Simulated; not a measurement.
# The self-interstitial Br_i (9-fold void) in SrBr2 (Pnma) at charge +1, part 2 of 2

Aim: the structure, spin and electronic states of Br_i (9-fold void) in SrBr2 (Pnma) with charge +1. The model is a cell of 72 host atoms with 1 Br put in.

Plane-wave PAW DFT, PBEsol; relaxation and single points of a defect supercell at fixed charge in a uniform background.

So far: The starting structure; Geometry, PBEsol.

### 2. Geometry, PBEsol (continued)

Level of this step: plane-wave PAW DFT, PBEsol; relaxation of all atoms of a defect supercell at fixed charge in a uniform background; PAW set soft_1.

Relaxation path:

| step | energy less that of the first step (eV) | largest force component (eV/Å) |
| --- | --- | --- |
| 1 | 0.0000 | 0.3970 |
| 2 | -0.4992 | 0.2623 |
| 3 | -0.6375 | 0.2409 |
| 4 | -0.7629 | 0.4482 |
| 5 | -0.8306 | 0.4102 |
| 6 | -0.8885 | 0.0899 |
| 7 | -0.8809 | 0.2702 |
| 8 | -0.9089 | 0.0602 |
| 9 | -0.9293 | 0.1119 |
| 10 | -0.9530 | 0.1653 |
| 11 | -1.0027 | 0.1717 |
| 12 | -1.0357 | 0.4692 |
| 13 | -1.0809 | 0.3941 |
| 14 | -1.1738 | 0.1888 |
| 15 | -1.1923 | 0.1102 |
| 16 | -1.2039 | 0.0359 |
| 17 | -1.2048 | 0.0142 |

Relaxation step 7 was tried and not accepted.

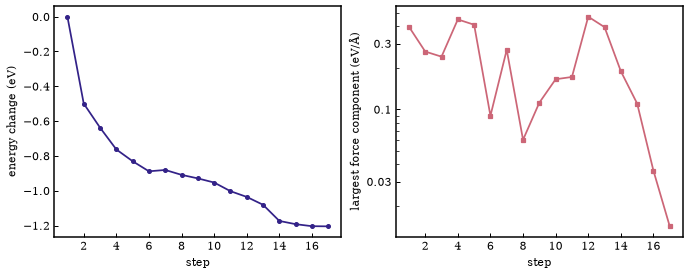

Energy and largest force along the relaxation.

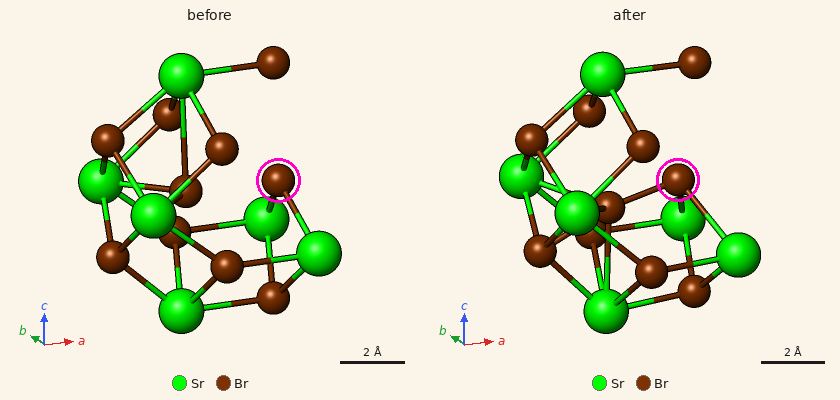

Before and after: the atoms that start within 5 Å of the centre. Br57, which moves most, is ringed if it is among them.

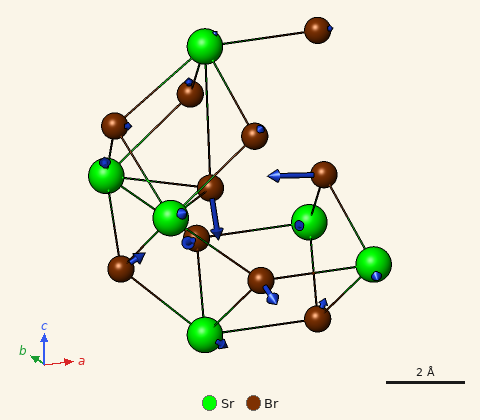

Displacements in the relaxation from the typed sites near the centre, exaggerated, the mean shift taken out; the longest in the cell stands for 0.66 Å.

The atoms that moved most (Å, from the sites as typed, ahead of the random displacement, the mean shift of all atoms taken out):

| atom | dx | dy | dz | length |
| --- | --- | --- | --- | --- |
| Br57 | -0.659 | -0.002 | 0.045 | 0.660 |
| Br73 | 0.092 | -0.001 | -0.580 | 0.587 |
| Sr61 | 0.264 | 0.001 | 0.383 | 0.465 |
| Br29 | 0.021 | -0.386 | -0.155 | 0.416 |
| Br53 | 0.024 | 0.380 | -0.156 | 0.412 |
| Br59 | -0.162 | -0.216 | 0.094 | 0.286 |
| Br35 | -0.159 | 0.216 | 0.092 | 0.283 |
| Br55 | 0.223 | 0.005 | 0.120 | 0.254 |

The largest force component ends at 0.0142 eV/Å, within the tolerance of 0.02 eV/Å. The energy fell by 1.20 eV, counted from the randomly displaced start.

Neighbours of Br73 at the end:

| atom | distance (Å) |
| --- | --- |
| Br57 | 2.487 |
| Br55 | 2.649 |
| Br53 | 3.154 |
| Br29 | 3.155 |
| Sr50 | 3.293 |
| Sr26 | 3.293 |
| Sr51 | 3.427 |
| Br48 | 3.550 |
| Br72 | 3.555 |
| Br68 | 3.609 |

Among the atoms that came to bonding distance: Br55–Br73 2.65 Å (from 3.14); Br57–Br73 2.49 Å (from 3.14).

### 3. Single point on the relaxed structure

Defect states can disperse in a cell of this size, so the energy is taken again at a 2×2×2 shifted mesh, on the relaxed structure. This run also reports how far each state near the gap is spread.

The sampling is now a 2×2×2 shifted mesh.

qp1.point/input.yaml reads:

```yaml
crystal:
  checkpoint: "../qp1.relax_smeared.run"
  host: checkpoint
total_charge: 1
basis:
  ecutwfc: 420
  xc_grid: 2
hamiltonian:
  xc: pbesol
  pseudopotentials: { kind: paw, paw: { folder: soft_1 }, xc_functional: pbe }
kpoints:
  mp_grid: { grid: [2, 2, 2], shift: [0.5, 0.5, 0.5] }
scf:
  occupations: { method: fermi_dirac, width: 0.01 }
  max_iter: 60
output:
  forces: true
  eigenvalues: true
  charged_corrections:
    epsilon: [3.26, 3.26, 3.29]
    static_epsilon: [6.43, 6.55, 6.35]
    defect_position: [0.345408, 0.75, 0.435456]
  eigenstates: { localisation: true }
  populations: true
  band_densities: [{ bands: [v1, v1] }, { bands: [c1, c1] }]
  write_density: true
  write_potential: true
  volumetric_format: npy
checkpoint:
  read: "../qp1.relax_smeared.run"
  write: "../qp1.point.run"
  compress: false
  write_wavefunctions: false
  write_every: 100000
```

Launch:

```
$ dft run input.yaml --threads 4 --pin off --max-ram 15073MiB --backend cpu --events-out ev --progress --plain --runs-dir out
```

Numbers of over 12 decimals in the logs are rounded to 6 here.

What it wrote:

```text
[...]
crystal.checkpoint: the structure is that of <dir>, a `relax` run, at its step 17: its result, under pbesol at a charge of 1 e; 73 atoms read, 0 with a starting moment; crystal.structure_sha256 for this input is
[...]
Crystal: 73 atoms, lattice volume = 2431.172 Å³
Basis set: ecut = 420 eV, 47533 PW (Γ), exchange–correlation on 160×192×216 points (8 copies of the dense FFT grid, shifted against one another)
Bands: 364, of which v1, the nominal top of the filled ones, is band 291 counted from 1 (290 counted from 0)
Symmetry: 1 space group operations
[...]
k-points: 4 of 8 (time reversal used)
[...]
Stability of the state it starts from, as read at its close in the unpolarized treatment: not read negative (Ritz values of 1 − χ₀K, real part plus size of imaginary part, from 1.0 to 2.9, by its mixing steps under no symmetry)
[...]
iter 1 solved again at ethr=3.23e-7 eV; its pass at ethr=3.10e-3 eV (dr2=1.88e-3 eV) is discarded
SCF iter   1: F=—  HF=-218058.152239 eV  |F-HF|=—  |Δ(HF+E_count)|=         —  Δρ=1.12e-5  dr2=2.02e-6  ethr=3.23e-7  ⟨swp⟩=8.0  Hψ=14505  notcnv=0  defer=203
eigensolver tolerance schedule: the retry pair's looser diagonalisation over-reported the residual by 927.95 of it (diagonalisation noise at 0.11 of the residual, at the tolerance the schedule requests for it); [...]
[...]
SCF iter   2: F=—  HF=-218058.152514 eV  |F-HF|=—  |Δ(HF+E_count)|=   2.76e-4  Δρ=5.61e-6  dr2=5.48e-7  ethr=3.48e-10  ⟨swp⟩=3.5  Hψ=4274  notcnv=0
SCF iter   3: F=-218058.152514 eV  HF=-218058.152514 eV  |F-HF|=1.31e-9  |Δ(HF+E_count)|=   5.96e-8  Δρ=1.11e-6  dr2=4.41e-8  ethr=1.72e-11  ⟨swp⟩=14.8  Hψ=13035  notcnv=0
SCF 1 converged in 3 iterations: F = -218058.152514 eV  dr2 = 4.41e-8
[...]
SCF converged after 3 iterations
Free energy (F): -218058.152514 eV
[...]
Internal energy: -218058.152514 eV  (E = F + TS)
E sigma→0 (E₀):  -218058.152514 eV
Fermi energy:    3.712865 eV
[...]
--- Forces (eV/Å), atoms counted from 1 ---
  atom   1  Sr    -0.00057219    -0.00231807    -0.00011156
  atom   2  Sr     0.00076773     0.00075088    -0.00158156
  [... 23 atoms left out ...]
  atom  26  Sr     0.00959079     0.00264871    -0.00157340
  [... 2 atoms left out ...]
  atom  29  Br     0.00217308     0.00958002     0.01164820
  [... 18 atoms left out ...]
  atom  48  Br    -0.00068934    -0.00096326     0.00404332
  [... 1 atom left out ...]
  atom  50  Sr     0.00592750    -0.00051809    -0.00775843
  [... 2 atoms left out ...]
  atom  53  Br     0.00152516     0.00245080     0.00688536
  [... 1 atom left out ...]
  atom  55  Br    -0.00825219    -0.00690020     0.00284380
  [... 1 atom left out ...]
  atom  57  Br     0.01452064    -0.00069365     0.00645712
  [... 10 atoms left out ...]
  atom  68  Br     0.00285551    -0.00417856    -0.00330302
  [... 3 atoms left out ...]
  atom  72  Br     0.00163911    -0.00348229     0.00006535
  atom  73  Br    -0.00347616     0.00234499    -0.01343806
  max |Σ_I F_I| component: 2.98e-5 eV/Å
[...]
F Makov-Payne    = n/a  (the rows are of the electrons' constant alone; dft place-levels tells what screens the charge)
[...]
--- Band table (eV) ---
[...]
[... further k-points left out ...]
--- Löwdin populations: 73 sites ---
  site symbol       q [e]
     0     Sr      8.4067
     1     Sr      8.4074
  [... 23 atoms left out ...]
    25     Sr      8.4034
  [... 2 atoms left out ...]
    28     Br      7.6784
  [... 18 atoms left out ...]
    47     Br      7.6805
  [... 1 atom left out ...]
    49     Sr      8.4034
  [... 2 atoms left out ...]
    52     Br      7.6784
  [... 1 atom left out ...]
    54     Br      7.3378
  [... 1 atom left out ...]
    56     Br      7.2222
  [... 10 atoms left out ...]
    67     Br      7.6753
  [... 3 atoms left out ...]
    71     Br      7.6803
    72     Br      6.9865
  spilling = 0.009717 (of n_electrons = 582.000000)
--- Band densities, each state counted as filled ---
  window                                       electrons  max residual (eV)  cut levels
  bands: [v1, v1]                               2.000000             2.1e-9           0
  bands: [c1, c1]                               2.000000             4.1e-5           0
```

Elapsed: 4.1 min, on 4 threads of Intel Xeon Platinum 8259CL at 2.50GHz (Skylake/Cascade Lake), shared host; peak memory 13 GiB; 16 min of CPU time.

Under PBEsol at a 2×2×2 shifted mesh the largest force component on this structure is 0.01 eV/Å.

States next to the filling edge at the first k-point, on the run's own zero (eigenstates.tsv). The participation number counts the atoms that a state is spread over, of 73; bands count from 0.

| spin | band | energy (eV) | occupation | participation | largest share on | share |
| --- | --- | --- | --- | --- | --- | --- |
| both | 285 | 2.830 | 2.00 | 32.3 | Br19 | 0.08 |
| both | 286 | 2.840 | 2.00 | 29.7 | Br43 | 0.08 |
| both | 287 | 2.856 | 2.00 | 26.5 | Br45 | 0.08 |
| both | 288 | 2.898 | 2.00 | 24.9 | Br31 | 0.09 |
| both | 289 | 2.920 | 2.00 | 29.1 | Br60 | 0.09 |
| both | 290 | 2.984 | 2.00 | 13.1 | Br10 | 0.18 |
| both | 291 | 4.437 | 0.00 | 3.4 | Br73 | 0.38 |
| both | 292 | 7.784 | 0.00 | 64.9 | Sr61 | 0.03 |
| both | 293 | 7.962 | 0.00 | 53.4 | Sr26 | 0.05 |
| both | 294 | 8.011 | 0.00 | 53.7 | Sr52 | 0.04 |
| both | 295 | 8.058 | 0.00 | 46.3 | Sr28 | 0.06 |

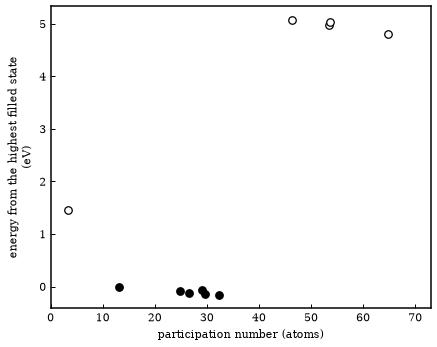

States next to the filling edge at the first k-point: energy against spread. Filled marks are occupied, open marks empty.

Under PBEsol at the first k-point of a 2×2×2 shifted mesh, the highest filled state is spread over 13 of 73 atoms, and the lowest empty one, 1.45 eV above it, is spread over 3 of 73 atoms.

Valence electrons by atom (Löwdin), nearest atoms first, with the excess over far atoms of the same element, which can also hold differences between inequivalent host sites (the log counts sites from 0):

| atom | distance from the centre (Å) | electrons | excess |
| --- | --- | --- | --- |
| Br73 | 0.58 | 6.986 | -0.689 |
| Br57 | 2.48 | 7.222 | -0.453 |
| Br55 | 2.89 | 7.338 | -0.338 |
| Br48 | 3.16 | 7.681 | 0.005 |
| Br68 | 3.17 | 7.675 | 0.000 |
| Br72 | 3.17 | 7.680 | 0.005 |
| Sr26 | 3.18 | 8.403 | -0.003 |
| Sr50 | 3.18 | 8.403 | -0.003 |

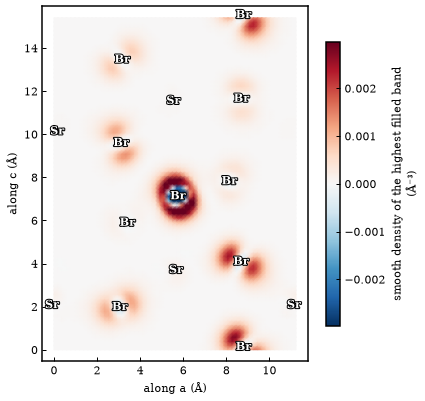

Smooth density of the highest filled band in the ac plane at fractional y = 0.750, through the centre, with atoms of Sr and Br within 0.45 Å of it.

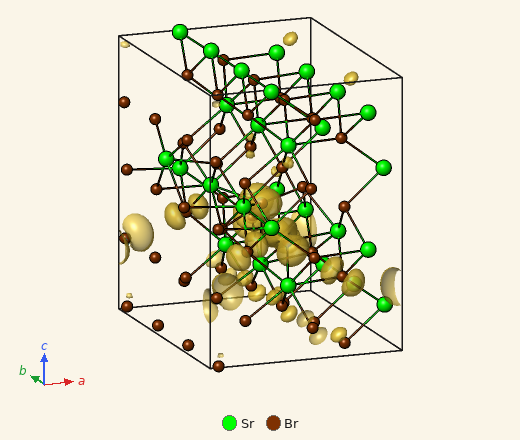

Surfaces of smooth density of the highest filled band = ±0.01 Å⁻³, which hold about 50 % of the integral of its size. The two colours are the two signs. Bonds to atoms that aren't drawn are left out.

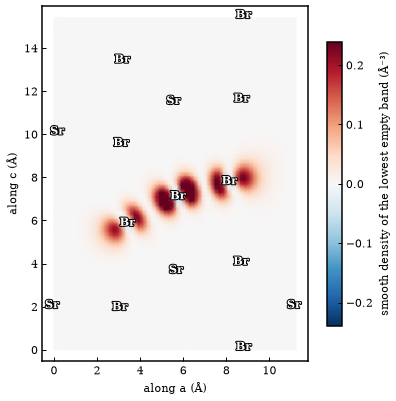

Smooth density of the lowest empty band in the ac plane at fractional y = 0.750, through the centre, with atoms of Sr and Br within 0.45 Å of it.

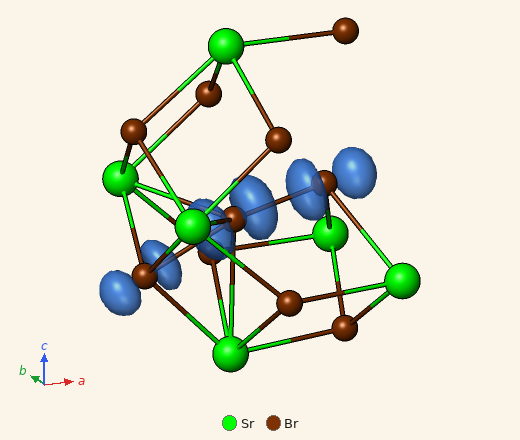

Surfaces of smooth density of the lowest empty band = ±0.081 Å⁻³, which hold about 50 % of the integral of its size. The two colours are the two signs. Atoms within 5.5 Å of the centre are drawn.

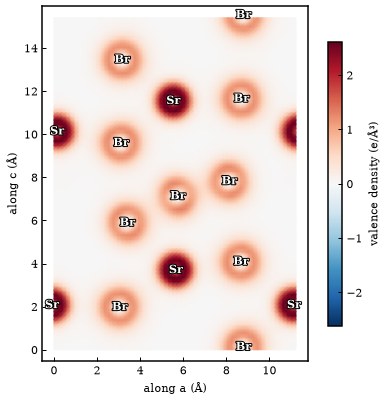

Valence density in the ac plane at fractional y = 0.750, through the centre, with atoms of Sr and Br within 0.45 Å of it. It is the smooth field of the valence electrons, not physical close to the nuclei.

From the caveats of place-levels on the PBEsol run of this state at a 2×2×2 shifted mesh, each cut to its opening words:

- charge +1: it parts from the run at its places by a charge that spreads by about 2 Å along one vector (1.9 Å or more is wide), by the spins about the atoms, where the [...]
- charge +1: its displacements don't fall off away from the defect: farther atoms stand 0.062 Å off the host's places

### 4. What came out

```json
{"charge": "+1", "total moment": "none, the run has no spin polarisation", "energy gained in the first finished relaxation of this state as set up": "1.20 eV, from the start as set up", "largest displacement from the places given at the start": "0.66 Å", "neighbours of Br73": "Br 2.49, Br 2.65, Br 3.15, Br 3.16, Sr 3.29, Sr 3.29 Å", "highest filled state at the first k-point": "spread over 13 of 73 atoms", "lowest empty state at the first k-point": "1.45 eV above it, spread over 3 of 73 atoms"}
```

At charge +1 the cell relaxes by 1.20 eV from its start (a figure that depends in part on that start) in its first finished relaxation; after the last one (PBEsol) atoms stand up to 0.66 Å from the places given at the start; at the first k-point the highest filled state is spread over 13 of 73 atoms and the lowest empty one lies 1.45 eV above it. place-levels (PBEsol) holds charge +1 at 0 μB (lowest) and 2 μB (0.45 eV over the lowest), and puts (+1/0) at 0.49 eV above the valence top, with a gap of 4.42 eV. The energy fell by 1.205 eV from the randomly displaced start; against the sites as typed, Br57 ends farthest off, by 0.66 Å, once the mean shift is taken out. Against a neutral run at the same places, place-levels reads the difference in charge as wide (1.99 Å where it is widest against the cell, wide from 1.94 Å); the carrier so read can be that of either run. Fixed occupations did not converge here, and a width of 0.01 eV did. Limits: PBEsol makes the gap too small and tends to spread out bound carriers.

[Logs are printed without paths, hosts, clocks, repeated set-up lines and the standing remarks that a program may print on its own settings, such as how far it seeks lower states.]

[Hosts, paths, dates, database ids (printed as entryN), source tags and the programs' standing remarks are cut or masked in the printed files.]

[A defect's name tells the site on which it was built; relaxed atoms can leave that site.]

[For some hosts the program warned that the k-mesh of the response run may be too coarse for force constants and the static dielectric constant; such warnings are not shown here.]
